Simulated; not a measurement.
# 1T-TaS₂ monolayer: density of states by element and shell

1T-TaS₂ monolayer, with a = 3.360 Å in the plane. Computed with PBEsol (a plane-wave cutoff of 420 eV and 12 × 12 × 1 k-points). The curves are smoothed (Gaussian, σ = 0.18 eV). Zero is the Fermi level.

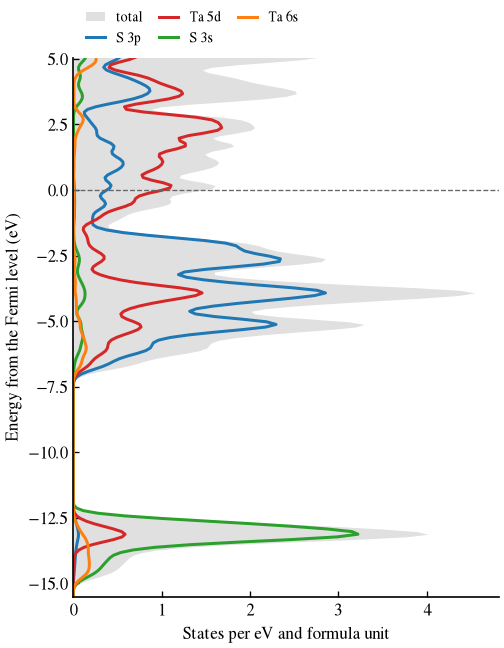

At the Fermi level the density of states is 1.6 states per eV and formula unit, mostly Ta 5d (69 %) with S 3p (26 %). From the Fermi level filled states run without a break down to −7.0 eV; the lowest 1 eV of this range is a mix of S 3p (57 %), Ta 5d (27 %) and Ta 6s (12 %). The highest peak of filled states in the plot, at about −3.9 eV, is mainly S 3p (63 %) with Ta 5d (32 %).

Spin–orbit coupling is left out; with Ta it would split and shift some states. The real material distorts into a charge-density wave below some temperature, which this small cell can't hold.

The run (SCF, states at listed k-points, fields at the nuclei and DOS, PBEsol, spin-polarised, TaS2, 3 atoms, k-mesh 12×12×1, cutoff 420 eV) took 5.9 s on 2 threads of AMD EPYC 9R45 (Zen 5), shared host.
